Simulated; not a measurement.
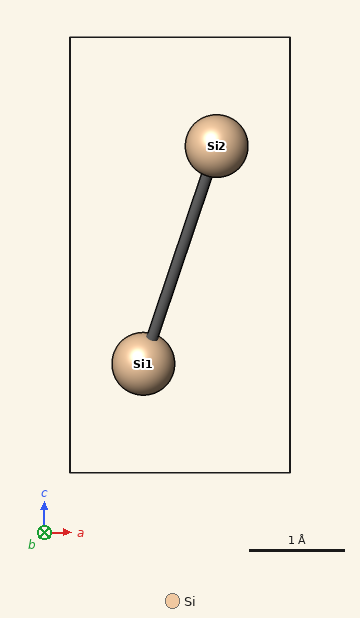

Fig. 1: The structure (ball-and-stick view of the cell of the calculation, along the b axis; atoms are numbered from 1 in the order of the input). An atom can appear more than once, as a periodic image. Near neighbours in the periodic cell (some may lie outside the picture): Si has 12 Si at 2.67 to 2.76 Å.

# Phonon calculation of Si (part 1 of 2)

System: Si (P6₃/mmc, 2 atoms in the cell).
Method: DFT, PBEsol, all-electron LAPW, scalar-relativistic; harmonic phonons by finite displacements, no spin polarisation.

The structure derives from an entry of the Crystallography Open Database. It belongs to a series of runs on one base structure; here: volume scaled by 1.015. Figures and captions count atoms from 1; the log counts them from 0 in places.

Input file
```yaml
crystal:
  lattice:
    - [2.6730723572, 0.0, 0.0]
    - [-1.3365361786, 2.31494856749, 0.0]
    - [0.0, 0.0, 4.58348980251]
  atoms:
    - { symbol: Si, position: [0.333333333333, 0.666666666667, 0.25] }
    - { symbol: Si, position: [0.666666666667, 0.333333333333, 0.75] }
kpoints:
  mp_grid: { grid: [16, 16, 8] }
scf:
  occupations: { method: fermi_dirac, width: 0.08 }
hamiltonian:
  xc: pbesol
  pseudopotentials: { kind: all_electron, lapw: { basis_error: 0.001 } }
phonons:
  qmesh: [2, 2, 2]
  qpath:
    path:
      - [0.0, 0.0, 0.0]
      - [0.5, 0.0, 0.0]
      - [0.3333333333, 0.3333333333, 0.0]
      - [0.0, 0.0, 0.0]
      - [0.0, 0.0, 0.5]
      - [0.5, 0.0, 0.5]
      - [0.3333333333, 0.3333333333, 0.5]
      - [0.0, 0.0, 0.5]
      - [0.5, 0.0, 0.5]
    npoints: 6
  temperatures: { t_min: 0, t_max: 1000, t_step: 100 }
```

Run on 1 thread of Arm Neoverse V1, 24 GiB of memory available, shared host.

Launch command:
```bash
dft run input.yaml --threads 1 --pin off --max-ram 3072MiB --backend cpu --events-out ev --progress --plain --runs-dir out
```

Log
```
LAPW: plane waves up to 6.511 Å⁻¹, error target 1.0e-3 eV per atom; small_component_spin mean_spin; Si in spheres of 1.296 Å, 12 of its electrons in bands, Dirac shells [] (how accurate: hamiltonian.pseudopotentials.lapw.basis_error, Limitations)
Engine: dft, aarch64-unknown-linux-gnu
Pseudopotentials: kind: all_electron
Pseudopotential: Si, LAPW, valence charge 12, lapw/all_electron/scalar/gaussian/Si, Koelling and Harmon's equation, gaussian nucleus
Functional definition: PBEsol
  exchange = pbesol_x
  correlation = pbesol_c
Crystal: 4 atoms, lattice volume = 56.725 Å³
Basis set: ecut = 161.49355596498543 eV, 265 PW (Γ), FFT grids on a1, a1+a2, a3, exchange–correlation at level 2
Bands: 32, of which v1, the nominal top of the filled ones, is band 24 counted from 1 (23 counted from 0)
Symmetry: 16 space group operations
k-points: 205 of 1024
Non-local potential: Si, projectors of the file, none
Initial density: superposition of atomic densities (chi_scale 0.1, normalization cell)
Initial wavefunctions: plane waves of lowest kinetic energy (no species holds an atomic orbital)
Functional: x = pbesol(κ = 0.804, μ = 0.12345679012345678), c = pbesol(β = 0.046)
iter 1 solved again at ethr=9.36e-5 eV; its pass at ethr=1.00e-1 eV (dr2=4.49e-2 eV) is discarded
SCF iter   1: F=—  HF=-31510.467967 eV  |F-HF|=—  |Δ(HF+E_count)|=         —  Δρ=1.22e-2  dr2=4.51e-2  ethr=9.36e-5  ⟨swp⟩=3.0  Hψ=47117  notcnv=0
preconditioner: auto → Kerker (q_TF=auto, 2.653 Å⁻¹)  [metal: Δε(μ)=0.022 eV  Ē_g=10.104 eV  σ=0.080 eV  W_gap=0.07  n_scr=10 (ndim 8)  ℏωp=19.7 eV  f_vac=0.000  D(μ)=1.53/eV (n_scr^D=8)]
SCF iter   2: F=—  HF=-31510.390393 eV  |F-HF|=—  |Δ(HF+E_count)|=   7.76e-2  Δρ=7.10e-3  dr2=1.77e-2  ethr=9.36e-5  ⟨swp⟩=2.0  Hψ=17639  notcnv=0
SCF iter   3: F=—  HF=-31510.373127 eV  |F-HF|=—  |Δ(HF+E_count)|=   1.73e-2  Δρ=2.10e-3  dr2=2.02e-3  ethr=3.69e-5  ⟨swp⟩=2.0  Hψ=17662  notcnv=0
SCF iter   4: F=—  HF=-31510.373008 eV  |F-HF|=—  |Δ(HF+E_count)|=   1.18e-4  Δρ=7.03e-4  dr2=2.44e-4  ethr=4.21e-6  ⟨swp⟩=2.0  Hψ=17628  notcnv=0
iter 5 solved again at ethr=4.31e-9 eV; its pass at ethr=5.08e-7 eV (dr2=2.07e-6 eV) is discarded
SCF iter   5: F=—  HF=-31510.373000 eV  |F-HF|=—  |Δ(HF+E_count)|=   8.45e-6  Δρ=7.07e-5  dr2=2.07e-6  ethr=4.31e-9  ⟨swp⟩=2.3  Hψ=30757  notcnv=0
SCF iter   6: F=—  HF=-31510.373000 eV  |F-HF|=—  |Δ(HF+E_count)|=   5.24e-8  Δρ=1.49e-5  dr2=1.34e-7  ethr=4.30e-9  ⟨swp⟩=2.0  Hψ=17628  notcnv=0
SCF iter   7: F=—  HF=-31510.373000 eV  |F-HF|=—  |Δ(HF+E_count)|=   8.77e-9  Δρ=2.87e-6  dr2=3.68e-9  ethr=2.79e-10  ⟨swp⟩=2.0  Hψ=17628  notcnv=0
SCF iter   8: F=-31510.373000 eV  HF=-31510.373000 eV  |F-HF|=2.55e-11  |Δ(HF+E_count)|=  1.89e-10  Δρ=3.20e-7  dr2=5.32e-11  ethr=7.66e-12  ⟨swp⟩=2.0  Hψ=17628  notcnv=0
SCF 1 converged in 8 iterations: F = -31510.373000 eV  dr2 = 5.32e-11
Symmetry: 2 space group operations
k-points: 330 of 1024 (time reversal used)
Initial density: handed on by an earlier stage of this run
Initial wavefunctions: plane waves of lowest kinetic energy (no species holds an atomic orbital; no wavefunctions were taken with the density)
iter 1 solved again at ethr=1.13e-7 eV; its pass at ethr=1.00e-1 eV (dr2=5.44e-5 eV) is discarded
SCF iter   1: F=—  HF=-31510.373036 eV  |F-HF|=—  |Δ(HF+E_count)|=         —  Δρ=2.87e-4  dr2=5.21e-5  ethr=1.13e-7  ⟨swp⟩=5.3  Hψ=95515  notcnv=0
preconditioner: auto → Kerker (q_TF=auto, 2.653 Å⁻¹)  [metal: Δε(μ)=0.032 eV  Ē_g=10.080 eV  σ=0.080 eV  W_gap=0.10  n_scr=10 (ndim 8)  ℏωp=19.7 eV  f_vac=0.000  D(μ)=1.55/eV (n_scr^D=8)]
SCF iter   2: F=—  HF=-31510.373025 eV  |F-HF|=—  |Δ(HF+E_count)|=   1.09e-5  Δρ=1.86e-4  dr2=2.22e-5  ethr=1.09e-7  ⟨swp⟩=2.0  Hψ=28347  notcnv=0
iter 3 solved again at ethr=1.20e-9 eV; its pass at ethr=4.64e-8 eV (dr2=5.78e-7 eV) is discarded
SCF iter   3: F=—  HF=-31510.373018 eV  |F-HF|=—  |Δ(HF+E_count)|=   7.42e-6  Δρ=2.86e-5  dr2=5.72e-7  ethr=1.20e-9  ⟨swp⟩=2.0  Hψ=49503  notcnv=0
SCF iter   4: F=—  HF=-31510.373018 eV  |F-HF|=—  |Δ(HF+E_count)|=   1.37e-7  Δρ=2.26e-6  dr2=2.00e-9  ethr=1.19e-9  ⟨swp⟩=2.3  Hψ=28509  notcnv=0
SCF iter   5: F=-31510.373018 eV  HF=-31510.373018 eV  |F-HF|=1.27e-10  |Δ(HF+E_count)|=   1.51e-9  Δρ=7.86e-7  dr2=2.45e-10  ethr=4.16e-12  ⟨swp⟩=2.9  Hψ=30124  notcnv=0
SCF 2 converged in 5 iterations: F = -31510.373018 eV  dr2 = 2.45e-10
k-points: 298 of 1024 (time reversal used)
iter 1 solved again at ethr=1.16e-6 eV; its pass at ethr=1.00e-1 eV (dr2=5.59e-4 eV) is discarded
SCF iter   1: F=—  HF=-31510.373010 eV  |F-HF|=—  |Δ(HF+E_count)|=         —  Δρ=5.23e-4  dr2=5.57e-4  ethr=1.16e-6  ⟨swp⟩=4.3  Hψ=78583  notcnv=0
preconditioner: auto → Kerker (q_TF=auto, 2.653 Å⁻¹)  [metal: Δε(μ)=0.033 eV  Ē_g=10.078 eV  σ=0.080 eV  W_gap=0.10  n_scr=10 (ndim 8)  ℏωp=19.7 eV  f_vac=0.000  D(μ)=1.55/eV (n_scr^D=8)]
SCF iter   2: F=—  HF=-31510.372914 eV  |F-HF|=—  |Δ(HF+E_count)|=   9.65e-5  Δρ=3.29e-4  dr2=2.25e-4  ethr=1.16e-6  ⟨swp⟩=2.0  Hψ=25619  notcnv=0
iter 3 solved again at ethr=2.06e-8 eV; its pass at ethr=4.69e-7 eV (dr2=9.89e-6 eV) is discarded
SCF iter   3: F=—  HF=-31510.372853 eV  |F-HF|=—  |Δ(HF+E_count)|=   6.04e-5  Δρ=6.88e-5  dr2=9.76e-6  ethr=2.06e-8  ⟨swp⟩=2.0  Hψ=44787  notcnv=0
SCF iter   4: F=—  HF=-31510.372851 eV  |F-HF|=—  |Δ(HF+E_count)|=   2.50e-6  Δρ=8.30e-6  dr2=4.20e-8  ethr=2.03e-8  ⟨swp⟩=2.9  Hψ=26639  notcnv=0
SCF iter   5: F=—  HF=-31510.372851 eV  |F-HF|=—  |Δ(HF+E_count)|=   1.56e-8  Δρ=3.55e-6  dr2=6.87e-9  ethr=8.75e-11  ⟨swp⟩=2.6  Hψ=26193  notcnv=0
SCF iter   6: F=—  HF=-31510.372851 eV  |F-HF|=—  |Δ(HF+E_count)|=   1.00e-9  Δρ=1.33e-6  dr2=1.20e-9  ethr=1.43e-11  ⟨swp⟩=2.0  Hψ=25619  notcnv=0
SCF iter   7: F=-31510.372851 eV  HF=-31510.372851 eV  |F-HF|=3.64e-11  |Δ(HF+E_count)|=  1.27e-10  Δρ=1.90e-7  dr2=3.44e-11  ethr=2.62e-12 (applied; sched 2.49e-12)  ⟨swp⟩=2.1  Hψ=25663  notcnv=0
SCF 3 converged in 7 iterations: F = -31510.372851 eV  dr2 = 3.44e-11
iter 1 solved again at ethr=1.16e-6 eV; its pass at ethr=1.00e-1 eV (dr2=5.56e-4 eV) is discarded
SCF iter   1: F=—  HF=-31510.373010 eV  |F-HF|=—  |Δ(HF+E_count)|=         —  Δρ=5.22e-4  dr2=5.56e-4  ethr=1.16e-6  ⟨swp⟩=4.4  Hψ=78573  notcnv=0
preconditioner: auto → Kerker (q_TF=auto, 2.653 Å⁻¹)  [metal: Δε(μ)=0.034 eV  Ē_g=10.078 eV  σ=0.080 eV  W_gap=0.10  n_scr=10 (ndim 8)  ℏωp=19.7 eV  f_vac=0.000  D(μ)=1.55/eV (n_scr^D=8)]
SCF iter   2: F=—  HF=-31510.372913 eV  |F-HF|=—  |Δ(HF+E_count)|=   9.64e-5  Δρ=3.29e-4  dr2=2.25e-4  ethr=1.16e-6  ⟨swp⟩=2.0  Hψ=25618  notcnv=0
iter 3 solved again at ethr=2.06e-8 eV; its pass at ethr=4.68e-7 eV (dr2=9.89e-6 eV) is discarded
SCF iter   3: F=—  HF=-31510.372853 eV  |F-HF|=—  |Δ(HF+E_count)|=   6.03e-5  Δρ=6.88e-5  dr2=9.76e-6  ethr=2.06e-8  ⟨swp⟩=2.0  Hψ=44783  notcnv=0
SCF iter   4: F=—  HF=-31510.372850 eV  |F-HF|=—  |Δ(HF+E_count)|=   2.50e-6  Δρ=8.30e-6  dr2=4.28e-8  ethr=2.03e-8  ⟨swp⟩=2.9  Hψ=26626  notcnv=0
SCF iter   5: F=—  HF=-31510.372850 eV  |F-HF|=—  |Δ(HF+E_count)|=   1.57e-8  Δρ=3.56e-6  dr2=6.98e-9  ethr=8.93e-11  ⟨swp⟩=2.6  Hψ=26201  notcnv=0
SCF iter   6: F=—  HF=-31510.372850 eV  |F-HF|=—  |Δ(HF+E_count)|=   1.07e-9  Δρ=1.33e-6  dr2=1.21e-9  ethr=1.45e-11  ⟨swp⟩=2.0  Hψ=25618  notcnv=0
SCF iter   7: F=-31510.372850 eV  HF=-31510.372850 eV  |F-HF|=3.64e-11  |Δ(HF+E_count)|=  1.13e-10  Δρ=1.90e-7  dr2=3.42e-11  ethr=2.62e-12 (applied; sched 2.52e-12)  ⟨swp⟩=2.2  Hψ=25675  notcnv=0
SCF 4 converged in 7 iterations: F = -31510.372850 eV  dr2 = 3.42e-11
Basis set: ecut = 161.49355596498543 eV, 267 PW (Γ), FFT grids on a1, a2, a1+2a2+a3, exchange–correlation at level 2
k-points: 187 of 1024
iter 1 solved again at ethr=9.34e-5 eV; its pass at ethr=1.00e-1 eV (dr2=4.48e-2 eV) is discarded
SCF iter   1: F=—  HF=-31510.467970 eV  |F-HF|=—  |Δ(HF+E_count)|=         —  Δρ=1.22e-2  dr2=4.51e-2  ethr=9.34e-5  ⟨swp⟩=3.1  Hψ=42917  notcnv=0
preconditioner: auto → Kerker (q_TF=auto, 2.653 Å⁻¹)  [metal: Δε(μ)=0.022 eV  Ē_g=10.126 eV  σ=0.080 eV  W_gap=0.07  n_scr=14 (ndim 8)  ℏωp=19.7 eV  f_vac=0.000  D(μ)=1.53/eV (n_scr^D=6)]
SCF iter   2: F=—  HF=-31510.390393 eV  |F-HF|=—  |Δ(HF+E_count)|=   7.76e-2  Δρ=7.10e-3  dr2=1.77e-2  ethr=9.34e-5  ⟨swp⟩=2.0  Hψ=16267  notcnv=0
SCF iter   3: F=—  HF=-31510.373127 eV  |F-HF|=—  |Δ(HF+E_count)|=   1.73e-2  Δρ=2.10e-3  dr2=2.02e-3  ethr=3.69e-5  ⟨swp⟩=2.0  Hψ=16300  notcnv=0
SCF iter   4: F=—  HF=-31510.373008 eV  |F-HF|=—  |Δ(HF+E_count)|=   1.19e-4  Δρ=7.03e-4  dr2=2.44e-4  ethr=4.21e-6  ⟨swp⟩=2.0  Hψ=16257  notcnv=0
iter 5 solved again at ethr=4.33e-9 eV; its pass at ethr=5.08e-7 eV (dr2=2.08e-6 eV) is discarded
SCF iter   5: F=—  HF=-31510.373000 eV  |F-HF|=—  |Δ(HF+E_count)|=   8.44e-6  Δρ=7.08e-5  dr2=2.07e-6  ethr=4.33e-9  ⟨swp⟩=2.3  Hψ=28227  notcnv=0
SCF iter   6: F=—  HF=-31510.373000 eV  |F-HF|=—  |Δ(HF+E_count)|=   1.31e-7  Δρ=1.49e-5  dr2=1.34e-7  ethr=4.31e-9  ⟨swp⟩=2.0  Hψ=16257  notcnv=0
SCF iter   7: F=—  HF=-31510.373000 eV  |F-HF|=—  |Δ(HF+E_count)|=   8.89e-9  Δρ=2.86e-6  dr2=3.66e-9  ethr=2.79e-10  ⟨swp⟩=2.0  Hψ=16257  notcnv=0
SCF iter   8: F=-31510.373000 eV  HF=-31510.373000 eV  |F-HF|=3.64e-12  |Δ(HF+E_count)|=  2.33e-10  Δρ=3.19e-7  dr2=5.30e-11  ethr=7.63e-12  ⟨swp⟩=2.0  Hψ=16257  notcnv=0
SCF 5 converged in 8 iterations: F = -31510.373000 eV  dr2 = 5.30e-11
Symmetry: 1 space group operations
k-points: 516 of 1024 (time reversal used)
iter 1 solved again at ethr=7.55e-7 eV; its pass at ethr=1.00e-1 eV (dr2=3.63e-4 eV) is discarded
SCF iter   1: F=—  HF=-31510.373016 eV  |F-HF|=—  |Δ(HF+E_count)|=         —  Δρ=4.51e-4  dr2=3.62e-4  ethr=7.55e-7  ⟨swp⟩=4.6  Hψ=136863  notcnv=0
preconditioner: auto → Kerker (q_TF=auto, 2.653 Å⁻¹)  [metal: Δε(μ)=0.027 eV  Ē_g=10.101 eV  σ=0.080 eV  W_gap=0.08  n_scr=14 (ndim 8)  ℏωp=19.7 eV  f_vac=0.000  D(μ)=1.55/eV (n_scr^D=6)]
SCF iter   2: F=—  HF=-31510.372951 eV  |F-HF|=—  |Δ(HF+E_count)|=   6.46e-5  Δρ=2.86e-4  dr2=1.48e-4  ethr=7.53e-7  ⟨swp⟩=2.0  Hψ=44713  notcnv=0
iter 3 solved again at ethr=1.26e-8 eV; its pass at ethr=3.09e-7 eV (dr2=6.07e-6 eV) is discarded
SCF iter   3: F=—  HF=-31510.372910 eV  |F-HF|=—  |Δ(HF+E_count)|=   4.15e-5  Δρ=5.71e-5  dr2=5.99e-6  ethr=1.26e-8  ⟨swp⟩=2.0  Hψ=77980  notcnv=0
SCF iter   4: F=—  HF=-31510.372908 eV  |F-HF|=—  |Δ(HF+E_count)|=   1.40e-6  Δρ=6.52e-6  dr2=1.92e-8  ethr=1.25e-8  ⟨swp⟩=2.9  Hψ=46532  notcnv=0
SCF iter   5: F=—  HF=-31510.372908 eV  |F-HF|=—  |Δ(HF+E_count)|=   1.66e-9  Δρ=2.09e-6  dr2=2.59e-9  ethr=4.00e-11  ⟨swp⟩=2.7  Hψ=45993  notcnv=0
SCF iter   6: F=-31510.372908 eV  HF=-31510.372908 eV  |F-HF|=3.75e-10  |Δ(HF+E_count)|=  1.06e-10  Δρ=4.60e-7  dr2=2.19e-10  ethr=5.39e-12  ⟨swp⟩=2.0  Hψ=44722  notcnv=0
SCF 6 converged in 6 iterations: F = -31510.372908 eV  dr2 = 2.19e-10
iter 1 solved again at ethr=7.59e-7 eV; its pass at ethr=1.00e-1 eV (dr2=3.64e-4 eV) is discarded
SCF iter   1: F=—  HF=-31510.373016 eV  |F-HF|=—  |Δ(HF+E_count)|=         —  Δρ=4.51e-4  dr2=3.62e-4  ethr=7.59e-7  ⟨swp⟩=4.6  Hψ=136859  notcnv=0
preconditioner: auto → Kerker (q_TF=auto, 2.653 Å⁻¹)  [metal: Δε(μ)=0.027 eV  Ē_g=10.101 eV  σ=0.080 eV  W_gap=0.09  n_scr=14 (ndim 8)  ℏωp=19.7 eV  f_vac=0.000  D(μ)=1.55/eV (n_scr^D=6)]
SCF iter   2: F=—  HF=-31510.372951 eV  |F-HF|=—  |Δ(HF+E_count)|=   6.47e-5  Δρ=2.87e-4  dr2=1.48e-4  ethr=7.54e-7  ⟨swp⟩=2.0  Hψ=44713  notcnv=0
iter 3 solved again at ethr=1.27e-8 eV; its pass at ethr=3.09e-7 eV (dr2=6.08e-6 eV) is discarded
SCF iter   3: F=—  HF=-31510.372910 eV  |F-HF|=—  |Δ(HF+E_count)|=   4.15e-5  Δρ=5.72e-5  dr2=6.00e-6  ethr=1.27e-8  ⟨swp⟩=2.0  Hψ=77977  notcnv=0
SCF iter   4: F=—  HF=-31510.372908 eV  |F-HF|=—  |Δ(HF+E_count)|=   1.40e-6  Δρ=6.54e-6  dr2=2.00e-8  ethr=1.25e-8  ⟨swp⟩=2.9  Hψ=46523  notcnv=0
SCF iter   5: F=—  HF=-31510.372908 eV  |F-HF|=—  |Δ(HF+E_count)|=   1.92e-9  Δρ=2.12e-6  dr2=2.67e-9  ethr=4.16e-11  ⟨swp⟩=2.7  Hψ=45981  notcnv=0
SCF iter   6: F=-31510.372908 eV  HF=-31510.372908 eV  |F-HF|=4.18e-10  |Δ(HF+E_count)|=  1.60e-10  Δρ=5.21e-7  dr2=2.73e-10  ethr=5.56e-12  ⟨swp⟩=2.0  Hψ=44718  notcnv=0
SCF 7 converged in 6 iterations: F = -31510.372908 eV  dr2 = 2.73e-10
Basis set: ecut = 161.49355596498543 eV, 265 PW (Γ), exchange–correlation at level 2
Symmetry: 48 space group operations
k-points: 90 of 1024
iter 1 solved again at ethr=9.33e-5 eV; its pass at ethr=1.00e-1 eV (dr2=4.48e-2 eV) is discarded
```
